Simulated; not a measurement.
# Pb_Ga in GaN (F-43m), charge +1

One charge state (+1) of a substitutional impurity in GaN (F-43m), run in a cell of 54 host atoms with 1 Ga taken out and 1 Pb put in.

Calculated with an electronic-structure code; plane-wave PAW DFT, r2SCAN; relaxation and single points of a defect supercell at fixed charge in a uniform background.

## Step 1: The structure

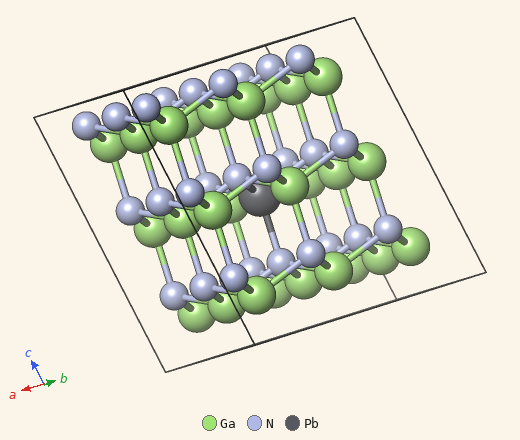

Start, viewed slightly off an axis; gallium green, nitrogen light blue, lead dark grey.

The cell holds 54 atoms: 26 Ga, 27 N and 1 Pb. Its edges and angles: a = 9.542 Å, b = 9.542 Å, c = 9.542 Å, α = 60.0°, β = 60.0°, γ = 60.0°. It derives from GaN (space group F-43m). Nearest the centre at fractional (0.333, 0.667, 0.667): Pb35 at 0.00 Å, N30 at 1.95 Å, N18 at 1.95 Å, N34 at 1.95 Å, N36 at 1.95 Å, Ga33 at 3.18 Å, Ga17 at 3.18 Å, Ga29 at 3.18 Å. The cell carries charge +1.

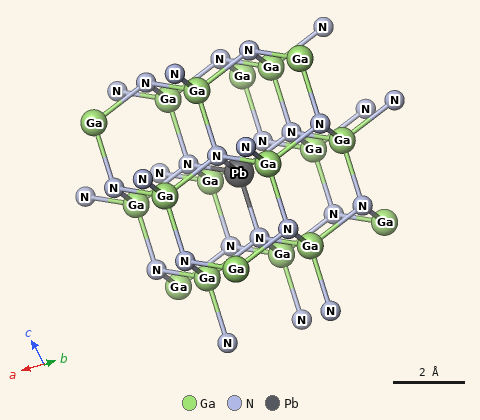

The atoms within 5 Å of the centre.

Coordinates:

```xyz
54
Lattice="0.0000 6.7473 6.7473 6.7473 0.0000 6.7473 6.7473 6.7473 0.0000" Properties=species:S:1:pos:R:3 pbc="T T T"
Ga    0.0000    0.0000    0.0000
N     1.1245    1.1245    1.1245
Ga    2.2491    2.2491    0.0000
N     3.3736    3.3736    1.1245
Ga    4.4982    4.4982    0.0000
N     5.6227    5.6227    1.1245
Ga    2.2491    0.0000    2.2491
N     3.3736    1.1245    3.3736
Ga    4.4982    2.2491    2.2491
N     5.6227    3.3736    3.3736
Ga    6.7473    4.4982    2.2491
N     7.8718    5.6227    3.3736
Ga    4.4982    0.0000    4.4982
N     5.6227    1.1245    5.6227
Ga    6.7473    2.2491    4.4982
N     7.8718    3.3736    5.6227
Ga    8.9964    4.4982    4.4982
N    10.1209    5.6227    5.6227
Ga    0.0000    2.2491    2.2491
N     1.1245    3.3736    3.3736
Ga    2.2491    4.4982    2.2491
N     3.3736    5.6227    3.3736
Ga    4.4982    6.7473    2.2491
N     5.6227    7.8718    3.3736
Ga    2.2491    2.2491    4.4982
N     3.3736    3.3736    5.6227
Ga    4.4982    4.4982    4.4982
N     5.6227    5.6227    5.6227
Ga    6.7473    6.7473    4.4982
N     7.8718    7.8718    5.6227
Ga    4.4982    2.2491    6.7473
N     5.6227    3.3736    7.8718
Ga    6.7473    4.4982    6.7473
N     7.8718    5.6227    7.8718
Pb    8.9964    6.7473    6.7473
N    10.1209    7.8718    7.8718
Ga    0.0000    4.4982    4.4982
N     1.1245    5.6227    5.6227
Ga    2.2491    6.7473    4.4982
N     3.3736    7.8718    5.6227
Ga    4.4982    8.9964    4.4982
N     5.6227   10.1209    5.6227
Ga    2.2491    4.4982    6.7473
N     3.3736    5.6227    7.8718
Ga    4.4982    6.7473    6.7473
N     5.6227    7.8718    7.8718
Ga    6.7473    8.9964    6.7473
N     7.8718   10.1209    7.8718
Ga    4.4982    4.4982    8.9964
N     5.6227    5.6227   10.1209
Ga    6.7473    6.7473    8.9964
N     7.8718    7.8718   10.1209
Ga    8.9964    8.9964    8.9964
N    10.1209   10.1209   10.1209
```

The host's dielectric constants go in as inputs: 6.00 for the electrons alone, 10.56 with the ions, computed on the host (DFPT, PBEsol, on the r2SCAN cell), and a cell off the functional's own equilibrium shifts the ionic part.

The cell's shortest repeat is 9.5 Å.

The total moment is held at 2 μB.

## Step 2: Relaxation, r2SCAN

Each atom starts 0.05 Å or so off its site in a random direction: a symmetric start keeps its symmetry, and would miss off-centre moves and Jahn–Teller distortions. Forces are taken on a 2×2×2 shifted mesh. The cell holds 1 electron fewer than the neutral one, with a uniform background that keeps it neutral on the whole. The moment is locked at 2 μB to get this spin state; other moments, where tried, are runs of their own.

Input file qp1_M2.relax/input.yaml:

```yaml
crystal:
  lattice:
    - [0.0, 6.74729083, 6.74729083]
    - [6.74729083, 0.0, 6.74729083]
    - [6.74729083, 6.74729083, 0.0]
  atoms:
    - { symbol: Ga, position: [0.0, 0.0, 0.0] }
    - { symbol: "N", position: [0.08333333, 0.08333333, 0.08333333] }
    - { symbol: Ga, position: [0.0, 0.0, 0.33333333] }
    - { symbol: "N", position: [0.08333333, 0.08333333, 0.41666667] }
    - { symbol: Ga, position: [0.0, 0.0, 0.66666667] }
    - { symbol: "N", position: [0.08333333, 0.08333333, 0.75] }
    - { symbol: Ga, position: [0.0, 0.33333333, 0.0] }
    - { symbol: "N", position: [0.08333333, 0.41666667, 0.08333333] }
    - { symbol: Ga, position: [0.0, 0.33333333, 0.33333333] }
    - { symbol: "N", position: [0.08333333, 0.41666667, 0.41666667] }
    - { symbol: Ga, position: [0.0, 0.33333333, 0.66666667] }
    - { symbol: "N", position: [0.08333333, 0.41666667, 0.75] }
    - { symbol: Ga, position: [0.0, 0.66666667, 0.0] }
    - { symbol: "N", position: [0.08333333, 0.75, 0.08333333] }
    - { symbol: Ga, position: [0.0, 0.66666667, 0.33333333] }
    - { symbol: "N", position: [0.08333333, 0.75, 0.41666667] }
    - { symbol: Ga, position: [0.0, 0.66666667, 0.66666667] }
    - { symbol: "N", position: [0.08333333, 0.75, 0.75] }
    - { symbol: Ga, position: [0.33333333, 0.0, 0.0] }
    - { symbol: "N", position: [0.41666667, 0.08333333, 0.08333333] }
    - { symbol: Ga, position: [0.33333333, 0.0, 0.33333333] }
    - { symbol: "N", position: [0.41666667, 0.08333333, 0.41666667] }
    - { symbol: Ga, position: [0.33333333, 0.0, 0.66666667] }
    - { symbol: "N", position: [0.41666667, 0.08333333, 0.75] }
    - { symbol: Ga, position: [0.33333333, 0.33333333, 0.0] }
    - { symbol: "N", position: [0.41666667, 0.41666667, 0.08333333] }
    - { symbol: Ga, position: [0.33333333, 0.33333333, 0.33333333] }
    - { symbol: "N", position: [0.41666667, 0.41666667, 0.41666667] }
    - { symbol: Ga, position: [0.33333333, 0.33333333, 0.66666667] }
    - { symbol: "N", position: [0.41666667, 0.41666667, 0.75] }
    - { symbol: Ga, position: [0.33333333, 0.66666667, 0.0] }
    - { symbol: "N", position: [0.41666667, 0.75, 0.08333333] }
    - { symbol: Ga, position: [0.33333333, 0.66666667, 0.33333333] }
    - { symbol: "N", position: [0.41666667, 0.75, 0.41666667] }
    - { symbol: Pb, position: [0.33333333, 0.66666667, 0.66666667] }
    - { symbol: "N", position: [0.41666667, 0.75, 0.75] }
    - { symbol: Ga, position: [0.66666667, 0.0, 0.0] }
    - { symbol: "N", position: [0.75, 0.08333333, 0.08333333] }
    - { symbol: Ga, position: [0.66666667, 0.0, 0.33333333] }
    - { symbol: "N", position: [0.75, 0.08333333, 0.41666667] }
    - { symbol: Ga, position: [0.66666667, 0.0, 0.66666667] }
    - { symbol: "N", position: [0.75, 0.08333333, 0.75] }
    - { symbol: Ga, position: [0.66666667, 0.33333333, 0.0] }
    - { symbol: "N", position: [0.75, 0.41666667, 0.08333333] }
    - { symbol: Ga, position: [0.66666667, 0.33333333, 0.33333333] }
    - { symbol: "N", position: [0.75, 0.41666667, 0.41666667] }
    - { symbol: Ga, position: [0.66666667, 0.33333333, 0.66666667] }
    - { symbol: "N", position: [0.75, 0.41666667, 0.75] }
    - { symbol: Ga, position: [0.66666667, 0.66666667, 0.0] }
    - { symbol: "N", position: [0.75, 0.75, 0.08333333] }
    - { symbol: Ga, position: [0.66666667, 0.66666667, 0.33333333] }
    - { symbol: "N", position: [0.75, 0.75, 0.41666667] }
    - { symbol: Ga, position: [0.66666667, 0.66666667, 0.66666667] }
    - { symbol: "N", position: [0.75, 0.75, 0.75] }
  host:
    repeats: [3, 3, 3]
    atoms:
      - { symbol: Ga, position: [0.0, 0.0, 0.0] }
      - { symbol: "N", position: [0.25, 0.25, 0.25] }
total_charge: 1
basis:
  ecutwfc: 500
  xc_grid: 2
hamiltonian:
  xc: r2scan
  pseudopotentials: { kind: paw, paw: { folder: soft_1 } }
kpoints:
  mp_grid: { grid: [2, 2, 2], shift: [0.5, 0.5, 0.5] }
magnetization:
  spin_polarized: true
  initial_magnetization: 2
  spin_locking: { lock_magnetization: hard }
scf:
  occupations: { method: fixed }
  max_iter: 100
output:
  forces: true
  charged_corrections:
    epsilon: 6.0
    static_epsilon: 10.56
    defect_position: [0.333333, 0.666667, 0.666667]
relax:
  f_tol: 0.02
  max_steps: 80
  random_displacement: { amplitude: 0.05, seed: 2919 }
checkpoint:
  write: "../qp1_M2.relax.run"
  compress: false
  write_wavefunctions: true
  write_every: 100000
```

On the command line:

```sh
$ dft run input.yaml --threads 4 --pin off --max-ram 15073MiB --backend cpu --events-out ev --progress --plain --runs-dir out
```

Numbers of over 12 decimals in the logs are rounded to 6 here.

Log:

```text
[... repeated set-up lines and file paths are left out, and long positions are rounded to six places ...]
Warning: This run holds its total moment fixed (magnetization.spin_locking.lock_magnetization: hard) and mixes its density by anderson or broyden (scf.mixing.algorithm, typed or taken by auto). [...]
Engine: dft, aarch64-unknown-linux-gnu
Pseudopotentials: kind: paw
Pseudopotential: Ga, paw, valence charge 13, recommended cutoff 500 eV (meta_gga), soft_1/Ga.paw
Pseudopotential: N, paw, valence charge 5, recommended cutoff 500 eV (meta_gga), soft_1/N.paw
Pseudopotential: Pb, paw, valence charge 14, recommended cutoff 500 eV (meta_gga), soft_1/Pb.paw
Functional definition: r2SCAN
  parameter k0 = 0.174
  parameter k1 = 0.065
  parameter a1 = 4.9479
  exchange = r2scan_x(k0 = k0, k1 = k1, a1 = a1)
  correlation = r2scan_c
Crystal: 54 atoms, lattice volume = 614.353 Å³
Basis set: ecut = 500 eV, 15593 PW (Γ), exchange–correlation on 144×144×144 points (8 copies of the dense FFT grid, shifted against one another)
Bands: 298, of which v1, the nominal top of the filled ones, is band 243 counted from 1 (242 counted from 0)
Symmetry: 1 space group operations
k-points: 4 of 8 (time reversal used)
Non-local potential: Ga, projectors of the file, l = 0: 2, l = 1: 2, l = 2: 3, l = 3: 1
Non-local potential: N, projectors of the file, l = 0: 2, l = 1: 2, l = 2: 1
Non-local potential: Pb, projectors of the file, l = 0: 2, l = 1: 2, l = 2: 2, l = 3: 1
PAW form: soft (Blöchl's): semilocal exchange-correlation on the pseudo side does not see the compensation charge
PAW frozen core: Ga, regenerated for the run's functional (the file was generated under x = pbe(κ = 0.804, μ = 0.219515), c = pbe(β = 0.066725))
PAW frozen core: N, regenerated for the run's functional (the file was generated under x = pbe(κ = 0.804, μ = 0.219515), c = pbe(β = 0.066725))
PAW frozen core: Pb, regenerated for the run's functional (the file was generated under x = pbe(κ = 0.804, μ = 0.219515), c = pbe(β = 0.066725))
PAW one-centre angular grid: Ga, 590 points (default); XC on 160 Gauss nodes
PAW one-centre angular grid: N, 302 points (default); XC on 160 Gauss nodes
PAW one-centre angular grid: Pb, 590 points (default); XC on 160 Gauss nodes
Initial density: superposition of atomic densities (chi_scale 0.1, normalization cell, long waves kept (reshape's long-wave potential 0.30 eV rms))
Starting moments: Σ|m| = 2 μB on 54 of 54 sites
Initial wavefunctions: pseudopotential atomic-orbital guess
Functional: x = r2scan, c = r2scan; τ floored in thin density (d = 2e-4 eV/Å³)
SCF iter   1: F=—  HF=-120914.174688 eV  |F-HF|=—  |Δ(HF+E_count)|=         —  Δρ=6.37e-2 (↑5.99e-2 ↓6.37e-2)  dr2=8.19e1  dr2_τ=1.97e0  dr2_m=1.56e-1  M=2.000 μB ∫|m|=2.011 μB  β_m=1.20  ethr=3.10e-3  ⟨swp⟩=5.0  Hψ=6929  notcnv=0  defer=402
preconditioner: auto → Resta (q_TF=auto, 2.624 Å⁻¹)  ε∞=4.3  [insulator: Δε(μ)=0.034 eV  Ē_g=18.080 eV  n_scr=168 (ndim 8)  ℏωp=33.0 eV  f_vac=0.000  ε∞_Penn≈4.3]
spin=Collinear: Resta preconditioning applied to the charge; magnetization (m = ρ↑ − ρ↓) channel mixes plain (no charge-response kernel on spin).
SCF iter   2: F=—  HF=-120899.688707 eV  |F-HF|=—  |Δ(HF+E_count)|=    1.45e1  Δρ=3.95e-2 (↑3.95e-2 ↓3.80e-2)  dr2=2.84e1  dr2_τ=1.15e-1  dr2_m=2.11e-2  M=2.000 μB ∫|m|=2.020 μB  β_m=1.20  ethr=3.10e-3  ⟨swp⟩=2.8  Hψ=4808  notcnv=0  defer=413  κ⁻¹=1.0e0(r=1)
SCF iter   3: F=—  HF=-120896.372434 eV  |F-HF|=—  |Δ(HF+E_count)|=    3.32e0  Δρ=1.81e-2 (↑1.71e-2 ↓1.81e-2)  dr2=4.49e0  dr2_τ=2.55e-2  dr2_m=1.37e-2  M=2.000 μB ∫|m|=2.067 μB  β_m=1.20  ethr=3.10e-3  ⟨swp⟩=3.9  Hψ=4008  notcnv=0  defer=423  κ⁻¹=7.6e-2(r=2)
SCF iter   4: F=—  HF=-120896.052529 eV  |F-HF|=—  |Δ(HF+E_count)|=   3.20e-1  Δρ=9.79e-3 (↑9.79e-3 ↓9.34e-3)  dr2=1.30e0  dr2_τ=1.26e-2  dr2_m=2.67e-3  M=2.000 μB ∫|m|=2.089 μB  β_m=1.20  ethr=9.23e-4  ⟨swp⟩=2.8  Hψ=3078  notcnv=0  defer=424  κ⁻¹=1.5e-2(r=3)
SCF iter   5: F=—  HF=-120895.944314 eV  |F-HF|=—  |Δ(HF+E_count)|=   1.08e-1  Δρ=3.00e-3 (↑2.96e-3 ↓3.00e-3)  dr2=1.71e-1  dr2_τ=2.01e-3  dr2_m=1.91e-3  M=2.000 μB ∫|m|=2.078 μB  β_m=1.20  ethr=2.67e-4  ⟨swp⟩=2.5  Hψ=2653  notcnv=0  defer=424  κ⁻¹=2.6e-3(r=4)
SCF iter   6: F=—  HF=-120895.978957 eV  |F-HF|=—  |Δ(HF+E_count)|=   3.46e-2  Δρ=2.09e-3 (↑1.79e-3 ↓2.09e-3)  dr2=4.43e-2  dr2_τ=3.86e-4  dr2_m=5.29e-4  M=2.000 μB ∫|m|=2.076 μB  β_m=1.20  ethr=3.52e-5  ⟨swp⟩=3.1  Hψ=3842  notcnv=0  defer=424  κ⁻¹=7.6e-4(r=5)
SCF iter   7: F=—  HF=-120896.001503 eV  |F-HF|=—  |Δ(HF+E_count)|=   2.25e-2  Δρ=1.36e-3 (↑1.36e-3 ↓1.26e-3)  dr2=1.95e-2  dr2_τ=9.97e-5  dr2_m=6.71e-5  M=2.000 μB ∫|m|=2.079 μB  β_m=1.20  ethr=9.11e-6  ⟨swp⟩=2.5  Hψ=2660  notcnv=0  defer=424  κ⁻¹=1.1e-4(r=6)
SCF iter   8: F=—  HF=-120896.011087 eV  |F-HF|=—  |Δ(HF+E_count)|=   9.58e-3  Δρ=3.03e-4 (↑3.03e-4 ↓2.78e-4)  dr2=1.23e-3  dr2_τ=1.38e-5  dr2_m=3.76e-5  M=2.000 μB ∫|m|=2.082 μB  β_m=1.20  ethr=4.01e-6  ⟨swp⟩=2.9  Hψ=3949  notcnv=0  defer=424  κ⁻¹=2.7e-5(r=7)
SCF iter   9: F=—  HF=-120896.010991 eV  |F-HF|=—  |Δ(HF+E_count)|=   9.53e-5  Δρ=1.24e-4 (↑1.21e-4 ↓1.24e-4)  dr2=2.46e-4  dr2_τ=2.59e-6  dr2_m=6.09e-6  M=2.000 μB ∫|m|=2.079 μB  β_m=1.20  ethr=2.53e-7  ⟨swp⟩=2.4  Hψ=4331  notcnv=0  defer=422  κ⁻¹=6.1e-6(r=8)
[...]
relax step   5: F+E_penalty+E_count = -120899.47584349 eV  Δ(F+E_penalty+E_count) = -4.110e-3 eV  max|allowed force component| = 4.697e-2 eV/Å  Δτ_max = 0.0144 Å  (8 SCF iters, dr2 threshold 3.21e-6 eV, accepted)
[...]
relax step   6: F+E_penalty+E_count = -120899.47607448 eV  Δ(F+E_penalty+E_count) = -2.310e-4 eV  max|allowed force component| = 1.026e-2 eV/Å  Δτ_max = 0.0046 Å  (7 SCF iters, accepted)
NSCF: frozen V_eff on 4 k-points
the band table was solved once a step of the walk had ended and its energy, with any forces and stress, was formed, with the checks that follow a solve (9524 applications of the Hamiltonian). They found nothing against the state; [...]
iter 1 solved again at ethr=7.66e-12 eV; its pass at ethr=3.10e-3 eV (dr2=3.72e-8 eV) is discarded
SCF iter   1: F=—  HF=-120899.476074 eV  |F-HF|=—  |Δ(HF+E_count)|=         —  Δρ=1.44e-6 (↑1.44e-6 ↓1.34e-6)  dr2=3.72e-8  dr2_τ=3.16e-10  dr2_m=8.40e-10  M=2.000 μB ∫|m|=2.339 μB  β_m=1.20  ethr=7.66e-12  ⟨swp⟩=1.0  Hψ=6624  notcnv=0
SCF iter   2: F=-120899.476074 eV  HF=-120899.476074 eV  |F-HF|=4.03e-9  |Δ(HF+E_count)|=   5.94e-9  Δρ=9.89e-7 (↑9.55e-7 ↓9.89e-7)  dr2=2.15e-8  dr2_τ=1.06e-10  dr2_m=3.05e-11  M=2.000 μB ∫|m|=2.339 μB  ethr=7.65e-12  ⟨swp⟩=3.0  Hψ=4692  notcnv=0
SCF 7 converged in 2 iterations: F = -120899.476074 eV  dr2 = 2.15e-8
NSCF: frozen V_eff on 4 k-points
the band table was solved once a step of the walk had ended and its energy, with any forces and stress, was formed, with the checks that follow a solve (7223 applications of the Hamiltonian). They found nothing against the state; [...]
SCF converged after 2 iterations
Stability not checked: this state was not tested for a lower state beside it, because the mixer in use, unlike msr1, does not test its closes by its own steps (another_mixer; see scf.mixing.algorithm and scf.lower_state_search)
Magnetization: 2.0000 μB (244.0000 up, 242.0000 down)
Absolute magnetization: 2.2923 μB (∫|ρ↑−ρ↓|, with the PAW one-centre terms)
Spin contamination: 0.0104 ħ² per cell (⟨S²⟩ above its minimum at these occupations)
Per-site moments (μB) at R_I (Å): [(0.000507743, 0.802538), (0.020801, 0.802538), (0.000508577, 0.803429), [... 51 left out ...]
Free energy (F): -120899.476074 eV
Harris-Foulkes:  -120899.476074 eV  (|F-HF|=4.03e-9)
Internal energy: -120899.476074 eV  (E = F + TS)
E sigma→0 (E₀):  -120899.476074 eV
Fermi energy:    10.818413 (↑ 11.879146, ↓ 9.757681) eV
--- Per-component energies (eV) ---
  E_band       = -291.715503
  E_kinetic    = 6677.359903
  E_local      = -37615.870032  (includes V_loc(G=0)·N_el)
  E_nonlocal   = -1034.161701
  E_hartree    = 23695.429622
  E_xc         = -3258.622582
  E_vxc        = -3866.721596  (∫ρ·V_xc dr)
  E_paw        = -66229.305111  (= ΣΔE_a)
  E_vpaw       = -12056.735358  (= ΣTr[D̂ρ^β])
  E_aug_tail   = 0.000437  (compensation charges beyond the density's cutoff)
  E_vtau       = 213.554029  (kinetic-family band-sum trace: ∫τ·v_τ [+ j·A + Jᵃ·Aᵃ] dr)
  E_ewald      = -43117.493964
  E_core_change = -16.812647  (= ΣΔE_core)
  E_smearing   = -0.000000  (= −TS)
  E_closure    = -0.000000  (closes the sum)
  E_deformation_potential = 18.398760  (in the stress; not in F)
  Σ components = -120899.476074   (vs F -120899.476074, Δ=0.00e0)
--- Forces (eV/Å), atoms counted from 1 ---
  atom   1  Ga     0.00044866     0.00123095     0.00036060
  atom   2  N     -0.00004373    -0.00094789    -0.00012182
  [... 14 atoms left out ...]
  atom  17  Ga    -0.00151451     0.00047184     0.00050234
  atom  18  N     -0.00156535    -0.00323752     0.00305516
  [... 6 atoms left out ...]
  atom  25  Ga     0.00113292     0.00312244    -0.00291476
  [... 3 atoms left out ...]
  atom  29  Ga    -0.00000142     0.00040523    -0.00170436
  atom  30  N     -0.00510450    -0.00205070     0.00441921
  [... 2 atoms left out ...]
  atom  33  Ga     0.00233962    -0.00055271    -0.00116837
  atom  34  N     -0.00004356     0.00161826     0.00118839
  atom  35  Pb     0.00351739    -0.00173391     0.00560960
  atom  36  N     -0.01032824    -0.00897837    -0.00236680
  [... 10 atoms left out ...]
  atom  47  Ga     0.00207343     0.00008139    -0.00098753
  [... 7 atoms left out ...]
  max |Σ_I F_I| component: 3.63e-3 eV/Å
--- Charged-cell corrections in eV (Makov–Payne, q = +1.000 e, ε = 10.560) ---
  F (periodic)     = -120899.476074  (uncorrected; the corrections below are reported, never added to it)
  E_corr1          = +0.231646  (monopole, q²α_M/2εL)
  F Makov-Payne    = -120899.244429  (F + E_corr1; no measured alignment; for a localised charge, not one spread in a band: unchecked)
  no potential alignment in this run, which stands beside a crystal: run the host's input off dft write-host-input, and read the two finished runs by dft place-levels (neither reads a slab, a wire or a sheet, whose cell leaves a vacuum)
--- Band table (eV; the first three rows and the last of 8) ---
  k-point 0 ↑: bands = ["-7.1968", "-7.1581", "-7.1549", "-7.0711", [... 290 left out ...] "19.2244", "19.4642", "19.9984", "20.0053"]
  k-point 1 ↑: bands = ["-7.1962", "-7.1586", "-7.1563", "-6.8817", [... 290 left out ...] "18.9375", "19.3039", "19.5641", "19.7455"]
  [... further k-points left out ...]
--- Relaxed structure (6 steps of the walk, 6 accepted, 0 SCFs on fresh bases) ---
  F+E_penalty+E_count = -120899.47607448 eV   max|allowed force component| = 1.026e-2 eV/Å
  atoms:
    - { symbol: Ga, position: [-0.000725, 0.000770, 0.000557] }
    - { symbol: N, position: [0.082933, 0.083832, 0.083549] }
    [... 14 atoms left out ...]
    - { symbol: Ga, position: [-0.005429, 0.666764, 0.666762] }
    - { symbol: N, position: [0.047254, 0.762360, 0.762228] }
    [... 6 atoms left out ...]
    - { symbol: Ga, position: [0.332063, 0.329907, 0.006118] }
    [... 3 atoms left out ...]
    - { symbol: Ga, position: [0.332347, 0.329228, 0.666725] }
    - { symbol: N, position: [0.427493, 0.382911, 0.761829] }
    [... 2 atoms left out ...]
    - { symbol: Ga, position: [0.332430, 0.666792, 0.328503] }
    - { symbol: N, position: [0.428591, 0.763063, 0.379482] }
    - { symbol: Pb, position: [0.332362, 0.667315, 0.665783] }
    - { symbol: N, position: [0.426173, 0.760653, 0.760530] }
    [... 10 atoms left out ...]
    - { symbol: Ga, position: [0.671783, 0.329583, 0.666607] }
    [... 7 atoms left out ...]
```

Run time: 16 min. Hardware: 4 threads of Arm Neoverse V1, shared host; peak memory 6.1 GiB; 61 min of CPU time.

[end of part 1 of 2]

[Logs are printed without paths, hosts, clocks, repeated set-up lines and the standing remarks that a program may print on its own settings, such as how far it seeks lower states.]

[Hosts, paths, dates, database ids (printed as entryN), source tags and the programs' standing remarks are cut or masked in the printed files.]

[A defect's name tells the site on which it was built; relaxed atoms can leave that site.]

[For some hosts the program warned that the k-mesh of the response run may be too coarse for force constants and the static dielectric constant; such warnings are not shown here.]
